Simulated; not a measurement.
## GdCBr: single-point calculation

The run: single-point calculation of GdCBr (C2/m, 6 atoms in the cell). Method and program: DFT PBEsol, scalar-relativistic, plane waves, PAW, spin-polarised.

The structure derives from a Materials Project entry. Figures and captions count atoms from 1; the log counts them from 0 in places.

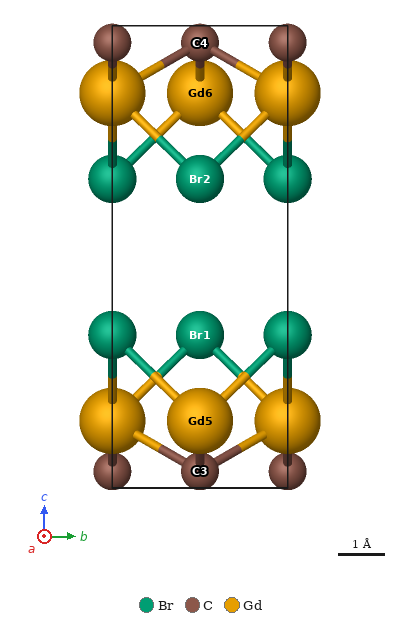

The structure as given in the input (ball-and-stick view of the cell 2 times as large as that of the calculation, set on its symmetry axes, along the a axis; atoms are numbered from 1 in the order of the input). An atom can appear more than once, as a periodic image. Near neighbours in the periodic cell (some may lie outside the picture): Br has 3 Gd at 2.93 to 3.08 Å; C has 1 C at 1.33 Å and 5 Gd at 2.37 to 2.69 Å; Gd has 3 Br at 2.93 to 3.08 Å and 5 C at 2.37 to 2.69 Å.

The input
```yaml
crystal:
  lattice:
    - [3.54511161, -1.93163529, 0.0]
    - [3.54511161, 1.93163529, 0.0]
    - [-1.79887315, 0.0, 10.18413979]
  atoms:
    - { symbol: Br, position: [0.79970188, 0.79970188, 0.33109909] }
    - { symbol: Br, position: [0.20029812, 0.20029812, 0.66890091] }
    - { symbol: C, position: [0.08769033, 0.08769033, 0.0360961] }
    - { symbol: C, position: [0.91230967, 0.91230967, 0.9639039] }
    - { symbol: Gd, position: [0.40986294, 0.40986294, 0.14524752], spin: 7.0 }
    - { symbol: Gd, position: [0.59013706, 0.59013706, 0.85475248], spin: 7.0 }
basis:
  ecutwfc: 420
kpoints:
  mp_grid: { grid: [6, 6, 2] }
hamiltonian:
  xc: pbesol
scf:
  occupations: { method: gaussian, width: 0.1 }
  lower_state_search: "off"
output:
  forces: true
  stress: true
  eigenvalues: true
  populations: true
  hubbard: { sites: [{ species: Gd, l: f }] }
magnetization:
  spin_polarized: true
```

Machine: 8 threads of Arm Neoverse V2, 24 GiB of memory available, shared host.

Command:
```bash
dft run input.yaml --threads 8 --pin off --max-ram 14336MiB --backend cpu --events-out ev --progress --plain --runs-dir out
```

Output
```
Gd: projections on atomic orbitals take those of the free atom [Kr 4d10] 4f7 5s2 5p6 5d1 6s2, of charge +0.00 (hamiltonian.pseudopotentials.projection_atoms); the dataset's partial waves leave at most 2.5e-4 of an orbital's norm unspanned inside its sphere
Engine: dft, aarch64-unknown-linux-gnu
Pseudopotentials: kind: paw
Pseudopotential: Br, paw, valence charge 7, recommended cutoff 420 eV (normal), Br.paw
Pseudopotential: C, paw, valence charge 4, recommended cutoff 420 eV (normal), C.paw
Pseudopotential: Gd, paw, valence charge 18, recommended cutoff 420 eV (normal), Gd.paw
Functional definition: PBEsol
  exchange = pbesol_x
  correlation = pbesol_c
Crystal: 6 atoms, lattice volume = 139.479 Å³
Basis set: ecut = 420 eV, 2757 PW (Γ), exchange–correlation on 54×54×144 points (8 copies of the dense FFT grid, shifted against one another)
Bands: 44, of which v1, the nominal top of the filled ones, is band 29 counted from 1 (28 counted from 0)
Symmetry: 4 space group operations
Space group: C2/m (ITA 12), of the structure as read, at distance tolerance 5.2e-5 Å
Magnetic group: BNS 12.58 (UNI 65), of the structure as read, at distance tolerance 5.2e-5 Å
k-points: 26 of 72
Non-local potential: Br, projectors of the file, l = 0: 2, l = 1: 2, l = 2: 2
Non-local potential: C, projectors of the file, l = 0: 2, l = 1: 2, l = 2: 1
Non-local potential: Gd, projectors of the file, l = 0: 3, l = 1: 2, l = 2: 2, l = 3: 3
PAW form: soft (Blöchl's): semilocal exchange-correlation on the pseudo side does not see the compensation charge
PAW frozen core: Br, regenerated for the run's functional, and the local potential with it (the file was generated under x = pbe(κ = 0.804, μ = 0.2195149727645171), c = pbe(β = 0.06672455060314922))
PAW frozen core: C, regenerated for the run's functional, and the local potential with it (the file was generated under x = pbe(κ = 0.804, μ = 0.2195149727645171), c = pbe(β = 0.06672455060314922))
PAW frozen core: Gd, regenerated for the run's functional, and the local potential with it (the file was generated under x = pbe(κ = 0.804, μ = 0.2195149727645171), c = pbe(β = 0.06672455060314922))
PAW one-centre angular grid: Br, 110 points (default); XC on 64 Gauss nodes
PAW one-centre angular grid: C, 110 points (default); XC on 64 Gauss nodes
PAW one-centre angular grid: Gd, 590 points (default); XC on 64 Gauss nodes
Initial density: superposition of atomic densities (chi_scale 0.1, normalization cell, long waves 67 % of neutral atoms (reshape's long-wave potential 1.67 eV rms, cloud 3.16 Å wide))
Starting moments: Σ|m| = 14 μB on 2 of 6 sites
Initial wavefunctions: pseudopotential atomic-orbital guess
Functional: x = pbesol(κ = 0.804, μ = 0.12345679012345678), c = pbesol(β = 0.046)
SCF iter   1: F=—  HF=-24462.674444 eV  |F-HF|=—  |Δ(HF+E_count)|=         —  Δρ=3.92e-1 (↑1.95e-1 ↓3.92e-1)  dr2=1.10e3  dr2_m=2.08e1  M=3.775 μB ∫|m|=3.924 μB  β_m=0.03  ethr=3.10e-3  ⟨swp⟩=7.6  Hψ=10583  notcnv=0  defer=9
Mixer restart at iter 1: flushing history
preconditioner: auto → Kerker (q_TF=auto, 2.357 Å⁻¹)  [metal: Δε(μ)=0.001 eV  Ē_g=11.138 eV  σ=0.100 eV  W_gap=0.01  n_scr=38 (ndim 8)  ℏωp=23.1 eV  f_vac=0.086  D(μ)=34.49/eV (n_scr^D=706)]
spin=Collinear: Kerker preconditioning applied to the charge; magnetization (m = ρ↑ − ρ↓) channel mixes plain (no charge-response kernel on spin).
SCF iter   2: F=—  HF=-24445.586383 eV  |F-HF|=—  |Δ(HF+E_count)|=    1.71e1  Δρ=1.74e-1 (↑1.74e-1 ↓1.30e-1)  dr2=5.20e2  dr2_m=7.26e0  M=10.200 μB ∫|m|=10.286 μB  β_m=0.08  ethr=3.10e-3  ⟨swp⟩=3.3  Hψ=4868  notcnv=0  defer=331
Mixer restart at iter 2: flushing history
SCF iter   3: F=—  HF=-24439.965443 eV  |F-HF|=—  |Δ(HF+E_count)|=    5.62e0  Δρ=2.08e-1 (↑1.43e-1 ↓2.08e-1)  dr2=1.78e2  dr2_m=3.44e1  M=14.503 μB ∫|m|=14.852 μB  β_m=0.21  ethr=3.10e-3  ⟨swp⟩=3.9  Hψ=5113  notcnv=0  defer=241
Mixer restart at iter 3: flushing history
SCF iter   4: F=—  HF=-24436.628997 eV  |F-HF|=—  |Δ(HF+E_count)|=    3.34e0  Δρ=1.66e-1 (↑1.16e-1 ↓1.66e-1)  dr2=1.46e2  dr2_m=2.15e1  M=13.997 μB ∫|m|=14.572 μB  β_m=0.41  ethr=3.10e-3  ⟨swp⟩=3.3  Hψ=4549  notcnv=0  defer=208
Mixer restart at iter 4: flushing history
SCF iter   5: F=—  HF=-24431.780155 eV  |F-HF|=—  |Δ(HF+E_count)|=    4.85e0  Δρ=9.99e-2 (↑7.47e-2 ↓9.99e-2)  dr2=9.91e1  dr2_m=7.55e0  M=13.429 μB ∫|m|=14.141 μB  β_m=1.00  ethr=3.10e-3  ⟨swp⟩=3.0  Hψ=4945  notcnv=0  defer=206
SCF iter   6: F=—  HF=-24424.948130 eV  |F-HF|=—  |Δ(HF+E_count)|=    6.83e0  Δρ=4.33e-2 (↑1.67e-2 ↓4.33e-2)  dr2=1.40e1  dr2_m=3.81e-1  M=13.685 μB ∫|m|=14.269 μB  β_m=1.00  ethr=3.10e-3  ⟨swp⟩=3.7  Hψ=5164  notcnv=0  defer=215
SCF iter   7: F=—  HF=-24426.359375 eV  |F-HF|=—  |Δ(HF+E_count)|=    1.41e0  Δρ=1.39e-2 (↑1.34e-2 ↓1.39e-2)  dr2=7.25e0  dr2_m=3.87e-3  M=13.596 μB ∫|m|=14.045 μB  β_m=0.30  ethr=3.10e-3  ⟨swp⟩=3.5  Hψ=5030  notcnv=0  defer=236
Mixer restart at iter 7: flushing history
spin-set hold released at iteration 7 (site moments contracting): the magnetisation degrees of freedom join the quasi-Newton model from the next iteration; the mixer history was flushed
SCF iter   8: F=—  HF=-24428.236180 eV  |F-HF|=—  |Δ(HF+E_count)|=    1.88e0  Δρ=1.07e-2 (↑1.06e-2 ↓1.07e-2)  dr2=6.10e0  dr2_m=2.26e-3  M=13.610 μB ∫|m|=14.028 μB  β_m=0.65  ethr=3.10e-3  ⟨swp⟩=1.4  Hψ=2732  notcnv=0  defer=233
SCF iter   9: F=—  HF=-24429.527216 eV  |F-HF|=—  |Δ(HF+E_count)|=    1.29e0  Δρ=1.03e-2 (↑7.36e-3 ↓1.03e-2)  dr2=2.74e0  dr2_m=7.85e-3  M=13.766 μB ∫|m|=14.160 μB  β_m=0.64  ethr=3.10e-3  ⟨swp⟩=3.6  Hψ=4779  notcnv=0  defer=233
SCF iter  10: F=—  HF=-24429.354624 eV  |F-HF|=—  |Δ(HF+E_count)|=   1.73e-1  Δρ=1.05e-2 (↑5.60e-3 ↓1.05e-2)  dr2=2.10e0  dr2_m=1.10e-2  M=13.616 μB ∫|m|=13.927 μB  β_m=0.57  ethr=3.10e-3  ⟨swp⟩=2.5  Hψ=4184  notcnv=0  defer=235
SCF iter  11: F=—  HF=-24428.985071 eV  |F-HF|=—  |Δ(HF+E_count)|=   3.70e-1  Δρ=2.37e-3 (↑2.37e-3 ↓2.29e-3)  dr2=4.31e-1  dr2_m=7.34e-4  M=13.691 μB ∫|m|=14.047 μB  β_m=0.79  ethr=3.10e-3  ⟨swp⟩=3.8  Hψ=4094  notcnv=0  defer=235
SCF iter  12: F=—  HF=-24428.918097 eV  |F-HF|=—  |Δ(HF+E_count)|=   6.70e-2  Δρ=2.01e-3 (↑1.43e-3 ↓2.01e-3)  dr2=4.59e-2  dr2_m=1.95e-4  M=13.682 μB ∫|m|=14.022 μB  β_m=0.86  ethr=7.44e-4  ⟨swp⟩=3.2  Hψ=3720  notcnv=0  defer=237
SCF iter  13: F=—  HF=-24428.915736 eV  |F-HF|=—  |Δ(HF+E_count)|=   2.36e-3  Δρ=6.60e-4 (↑3.36e-4 ↓6.60e-4)  dr2=1.55e-3  dr2_m=1.38e-4  M=13.693 μB ∫|m|=14.050 μB  β_m=0.93  ethr=7.91e-5  ⟨swp⟩=2.1  Hψ=3308  notcnv=0  defer=236
SCF iter  14: F=—  HF=-24428.917185 eV  |F-HF|=—  |Δ(HF+E_count)|=   1.45e-3  Δρ=1.73e-4 (↑1.73e-4 ↓1.64e-4)  dr2=3.78e-4  dr2_m=2.23e-6  M=13.693 μB ∫|m|=14.052 μB  β_m=0.95  ethr=2.67e-6  ⟨swp⟩=2.0  Hψ=3736  notcnv=0  defer=236
SCF iter  15: F=—  HF=-24428.917582 eV  |F-HF|=—  |Δ(HF+E_count)|=   3.96e-4  Δρ=1.29e-4 (↑6.31e-5 ↓1.29e-4)  dr2=8.93e-5  dr2_m=4.28e-6  M=13.692 μB ∫|m|=14.049 μB  β_m=0.98  ethr=6.52e-7  ⟨swp⟩=2.0  Hψ=2952  notcnv=0  defer=236
SCF iter  16: F=—  HF=-24428.917672 eV  |F-HF|=—  |Δ(HF+E_count)|=   9.00e-5  Δρ=3.14e-5 (↑3.14e-5 ↓2.78e-5)  dr2=1.13e-5  dr2_m=1.27e-7  M=13.693 μB ∫|m|=14.049 μB  β_m=0.99  ethr=1.54e-7  ⟨swp⟩=2.0  Hψ=3721  notcnv=0  defer=236
SCF iter  17: F=—  HF=-24428.917680 eV  |F-HF|=—  |Δ(HF+E_count)|=   7.87e-6  Δρ=1.31e-5 (↑1.13e-5 ↓1.31e-5)  dr2=1.12e-6  dr2_m=1.20e-8  M=13.693 μB ∫|m|=14.049 μB  β_m=0.99  ethr=1.95e-8  ⟨swp⟩=2.2  Hψ=3227  notcnv=0  defer=236
SCF iter  18: F=-24428.917680 eV  HF=-24428.917680 eV  |F-HF|=2.26e-8  |Δ(HF+E_count)|=   3.26e-7  Δρ=4.78e-6 (↑3.09e-6 ↓4.78e-6)  dr2=9.02e-8  dr2_m=5.17e-9  M=13.693 μB ∫|m|=14.049 μB  ethr=1.72e-10  ⟨swp⟩=14.7  Hψ=16204  notcnv=0
SCF 1 converged in 18 iterations: F = -24428.917680 eV  dr2 = 9.02e-8
  greatest PAW one-centre occupation: 0.998 electrons in one spin orbital (limit 2), on the Gd atom at site 5 (counted from 0), in its partial waves of l = 0
```

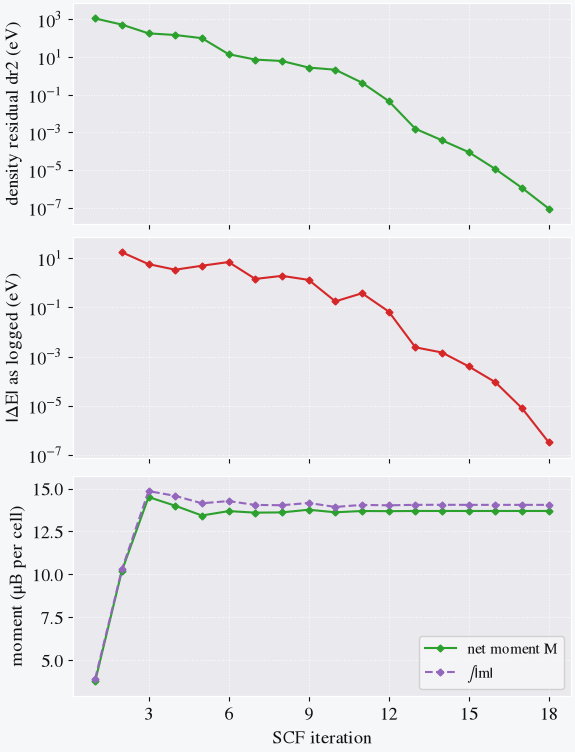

Convergence of the self-consistent field: density residual dr2, size of the energy change and magnetic moment against the SCF iteration. The residual falls at every step. The net moment goes from 3.8 to 13.7 μB per cell.

```
SCF converged after 18 iterations
Magnetization: 13.6926 μB (35.8463 up, 22.1537 down)
Absolute magnetization: 14.0492 μB (∫|ρ↑−ρ↓|, with the PAW one-centre terms)
Spin contamination: 0.1926 ħ² per cell (⟨S²⟩ above its minimum at these occupations)
Per-site moments (μB) at R_I (Å): [(-0.010181525930910094, 1.206713604226783), (-0.010181525930910665, 1.2067136042267832), (-0.027481113634059952, 0.5504516731390934), (-0.027481113634059764, 0.5504516731390934), (6.73987943707754, 0.9757277326604674), (6.73987943707754, 0.9757277326604669)]
Free energy (F): -24428.917680 eV
Harris-Foulkes:  -24428.917680 eV  (|F-HF|=2.26e-8)
Internal energy: -24428.906199 eV  (E = F + TS)
E sigma→0 (E₀):  -24428.911939 eV
Entropy (-TS):   -0.011481 eV (-1.914 meV/atom)
Fermi energy:    8.549365 eV
--- Per-component energies (eV) ---
  E_band       = -174.884190
  E_kinetic    = 1245.445275
  E_local      = -8062.165456  (includes V_loc(G=0)·N_el)
  E_nonlocal   = 786.040132
  E_hartree    = 3468.484069
  E_xc         = -1080.657625
  E_vxc        = -829.730377  (∫ρ·V_xc dr)
  E_paw        = -17292.557414  (= ΣΔE_a)
  E_vpaw       = -251.444775  (= ΣTr[D̂ρ^β])
  E_aug_tail   = 0.000014  (compensation charges beyond the density's cutoff)
  E_ewald      = -3495.044277
  E_core_change = 1.549083  (= ΣΔE_core)
  E_smearing   = -0.011481  (= −TS)
  E_closure    = -0.000000  (closes the sum)
  Σ components = -24428.917680   (vs F -24428.917680, Δ=0.00e0)
--- Forces (eV/Å), atoms counted from 1 ---
  atom   1  Br     0.01111064     0.00000000    -0.29060310
  atom   2  Br    -0.01111064     0.00000000     0.29060310
  atom   3  C     -0.11855004    -0.00000000    -0.12099489
  atom   4  C      0.11855004     0.00000000     0.12099489
  atom   5  Gd     0.00175209     0.00000000    -0.04384078
  atom   6  Gd    -0.00175209     0.00000000     0.04384078
  max |Σ_I F_I| component: 0.00e0 eV/Å
--- Stress (GPa, compression-positive) ---
       -2.681500       0.000000       0.022229
        0.000000      -2.914922      -0.000000
        0.022229      -0.000000      -2.525513
  P = ⅓ Tr σ = -2.7073 GPa (-27.073 kbar)
--- Band table (eV; the first three rows and the last of 52) ---
  k-point 0 ↑: bands = ["-36.4364", "-36.4100", "-14.2766", "-13.8819", "-13.8446", "-13.8281", "-13.7601", "-13.6979", "-7.3496", "-7.1704", "-6.0069", "1.7093", "3.1357", "3.3841", "3.6147", "3.9731", "3.9873", "4.0682", "4.1168", "4.1585", "4.1766", "4.1862", "4.2185", "4.2246", "4.2364", "4.2602", "4.2852", "4.3606", "4.3894", "4.7835", "5.5111", "5.6847", "5.7071", "5.8802", "6.0423", "8.1935", "8.5212", "9.2330", "10.5524", "10.9231", "11.3541", "11.3690", "11.8339", "11.9246"]
  k-point 1 ↑: bands = ["-36.4364", "-36.4100", "-14.2764", "-13.8821", "-13.8446", "-13.8281", "-13.7601", "-13.6979", "-7.2705", "-7.2574", "-5.9980", "1.6719", "3.2753", "3.3613", "3.6146", "3.8304", "4.0277", "4.0697", "4.1478", "4.1582", "4.1767", "4.1865", "4.2215", "4.2243", "4.2314", "4.2596", "4.2854", "4.3506", "4.3830", "5.1382", "5.1754", "5.5516", "5.7777", "5.8881", "6.0014", "8.1927", "8.6017", "9.2367", "10.5884", "11.3641", "11.3855", "11.4144", "11.8951", "11.8979"]
  k-point 2 ↑: bands = ["-36.4318", "-36.4071", "-14.2471", "-13.9486", "-13.9072", "-13.8614", "-13.7700", "-13.7200", "-7.2439", "-7.1179", "-5.9940", "1.7974", "3.0367", "3.5092", "3.7898", "3.9848", "4.0300", "4.0578", "4.1059", "4.1598", "4.1682", "4.1783", "4.1949", "4.2124", "4.2252", "4.2471", "4.2660", "4.3369", "4.4701", "4.8776", "5.0384", "5.2239", "5.4427", "5.6428", "5.7922", "7.7860", "8.8105", "9.6915", "10.9987", "11.3357", "11.5703", "11.7833", "12.0524", "12.4331"]
  k-point 25 ↓: bands = ["-33.4147", "-33.4007", "-12.2850", "-11.9647", "-11.7626", "-11.7604", "-11.6710", "-11.6470", "-7.0631", "-6.9730", "-5.7683", "1.7620", "3.1980", "3.7201", "3.9835", "4.0602", "4.5377", "5.0356", "5.1348", "5.3844", "5.8358", "8.4837", "8.9188", "8.9977", "9.2062", "9.2091", "9.2657", "9.2727", "9.3102", "9.3193", "9.3259", "9.3333", "9.3589", "9.3942", "9.4292", "9.4451", "11.3449", "11.4206", "12.0359", "12.5195", "12.8550", "13.0418", "13.0464", "13.3342"]
--- Löwdin populations: 6 sites ---
  site symbol       q [e]    m [muB]
     0     Br      7.1209    -0.0091
     1     Br      7.1209    -0.0091
     2      C      4.3558    -0.0771
     3      C      4.3558    -0.0771
     4     Gd     17.4589     6.9359
     5     Gd     17.4589     6.9359
  spilling = 0.002224 (of n_electrons = 58.000000)
--- Occupation matrices: 2 shells (Löwdin-built; ε = 2.00e-2, provisional) ---
  Gd4 f_4F: site group Cs (m)
  Gd4 f_4F up     Tr n = 6.9900  λ = 0.997 0.998 0.999 0.999 0.999 0.999 0.999  [7× z3 0.14 A'(0.57)]
  Gd4 f_4F dn     Tr n = 0.1884  λ = 0.009 0.009 0.019 0.031 0.035 0.037 0.048  [7× z3 0.14 A'(0.57)]
  Gd5 f_4F: site group Cs (m)
  Gd5 f_4F up     Tr n = 6.9900  λ = 0.997 0.998 0.999 0.999 0.999 0.999 0.999  [7× z3 0.14 A'(0.57)]
  Gd5 f_4F dn     Tr n = 0.1884  λ = 0.009 0.009 0.019 0.031 0.035 0.037 0.048  [7× z3 0.14 A'(0.57)]
  Tr n, λ and their labels are of the run-group-symmetrised matrices; stabiliser: 4 of 8 elements of G0×{1,Θ} (closed), max defect 2.9e-15 at τ = 4.2e-3
```

File populations.tsv
```
# site	symbol	l	j	q_up	q_dn
# orbitals = lowdin
# n_electrons = 58.000000
# spilling = 0.002224
# projection_atom_Gd: [Kr 4d10] 4f7 5s2 5p6 5d1 6s2
0	Br	0_4S	-	0.910712	0.910001
0	Br	1_4P	-	2.645147	2.654992
1	Br	0_4S	-	0.910712	0.910001
1	Br	1_4P	-	2.645147	2.654992
2	C	0_2S	-	0.589837	0.599016
2	C	1_2P	-	1.549509	1.617428
3	C	0_2S	-	0.589837	0.599016
3	C	1_2P	-	1.549509	1.617428
4	Gd	0_5S	-	0.986372	0.988033
4	Gd	0_6S	-	0.208955	0.197162
4	Gd	1_5P	-	2.989654	2.983875
4	Gd	2_5D	-	1.022378	0.903985
4	Gd	3_4F	-	6.990048	0.188413
5	Gd	0_5S	-	0.986372	0.988033
5	Gd	0_6S	-	0.208955	0.197162
5	Gd	1_5P	-	2.989654	2.983875
5	Gd	2_5D	-	1.022378	0.903985
5	Gd	3_4F	-	6.990048	0.188413
```

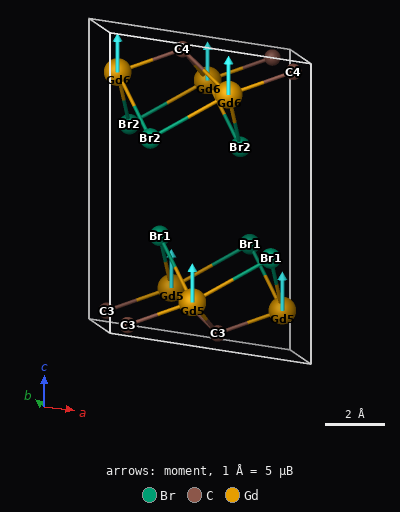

Magnetic moments of the sites as teal arrows (ball-and-stick view of the cell 2 times as large as that of the calculation, set on its symmetry axes, seen slightly off an axis; atoms are numbered from 1 in the order of the input); small moments hardly show. The run is collinear, so the axis drawn is arbitrary. Site moments: Gd5, Gd6 (6.74 μB). They are counted near the atoms and needn't add up to the moment of the cell.

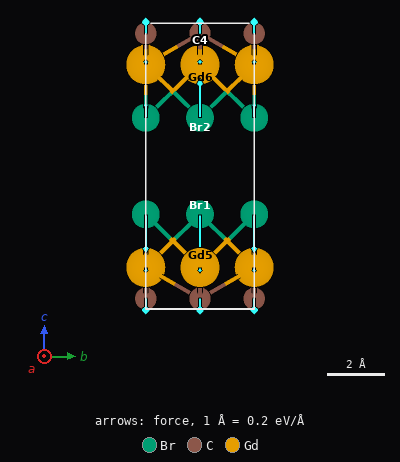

Forces on the atoms as teal arrows (ball-and-stick view of the cell 2 times as large as that of the calculation, set on its symmetry axes, along the a axis; atoms are numbered from 1 in the order of the input). The largest act on Br1, Br2 (0.29 eV/Å); C3, C4 (0.17 eV/Å). The geometry is not a stationary point of this energy.

Key numbers

| quantity | value |
| --- | --- |
| outcome | converged |
| space group (tolerance 0.01 Å) | C2/m (12) |
| electrons treated | 58 |
| free energy | −24428.9177 eV |
| Fermi energy | 8.549 eV |
| gap on the k-point mesh | none (metallic) |
| net moment of the cell | 13.69 μB |
| integrated absolute moment | 14.05 μB |
| pressure | −2.71 GPa |
| largest force (length of the vector) | 0.291 eV/Å |
| wall time | 5.1 s (CPU time 34 s) |
| peak memory | 0.75 GiB |

The electronic state found may not be the lowest one.
